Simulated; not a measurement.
# How much light SrTiO₃ reflects

Tausonite (SrTiO₃) in the cubic space group Pm3̄m, with a = 3.905 Å. The program computed the response with r²SCAN, for independent particles, on a mesh of 8 × 8 × 8 k-points with the bands interpolated in between, with Gaussian lines of 0.17 eV full width. The curve follows from the dielectric function.

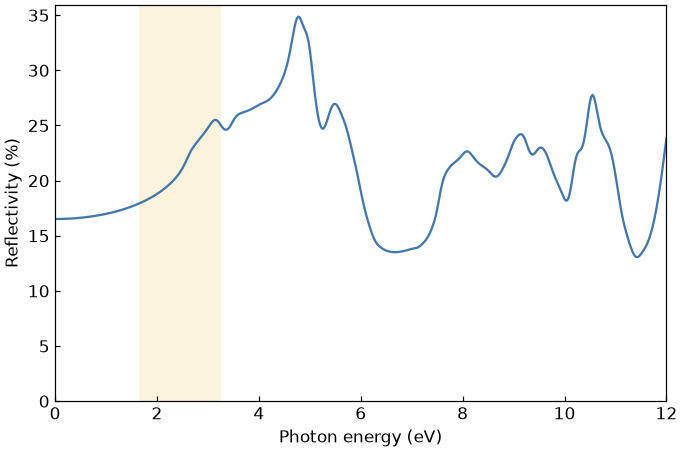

At normal incidence a surface in air reflects 18.8 % of light of 2.0 eV. In the range shown reflectivity peaks at 4.8 eV with 35 %. Visible light is shaded.

Excitons are missing, so measured absorption is stronger near its onset. Local fields are left out too. The smallest gap of all, 2.26 eV, is indirect; the weak absorption that sets in there needs phonons and is missing here. r²SCAN as a rule gives too small gaps, so direct absorption probably starts at a higher energy in the real crystal.

Cost of the run (SCF, optical response and bands, r2SCAN, SrTiO3, 5 atoms, k-mesh 6×6×6, cutoff 500 eV, dense mesh 8×8×8): 42 s of wall time on 4 threads of Arm Neoverse N1, shared host.
